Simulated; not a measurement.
# The band structure of WS₂

WS₂, hexagonal, space group P6̄m2 (No. 187), with a = 3.146 Å and c = 16.953 Å. The plot shows bands calculated with the PBEsol functional (a plane-wave cutoff of 420 eV and 12 × 12 × 2 k-points). Dots are the computed points. Zero is the top of the valence band.

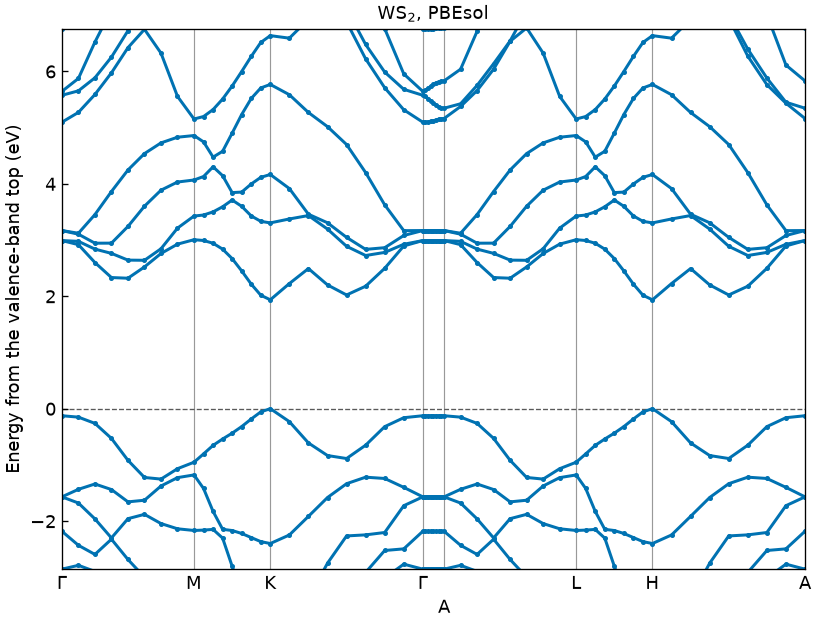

## Read from the plot

1. Where on the path is the highest filled state?
2. Where is the bottom of the conduction band?
3. Is the gap on this path direct, and how large is it?

## Answers

1. At K and H.
2. At K and H.
3. Direct, 1.94 eV.

Gaps from PBEsol tend to fall short of measured ones, often by a third or more. Spin–orbit coupling is left out; with W in the crystal it would split and shift some of these bands, gaps included.

Measured cost of the runs behind these results (PBEsol, WS2, 3 atoms, k-mesh 12×12×2, cutoff 420 eV), all on 2 threads of Intel Xeon Platinum 8259CL at 2.50GHz (Skylake/Cascade Lake), shared host:

| run | dense mesh | wall time |
| --- | --- | --- |
| cell relaxation | – | 21 s |
| SCF, dense-mesh levels and bands, from a saved state | 24×24×4 | 34 s |
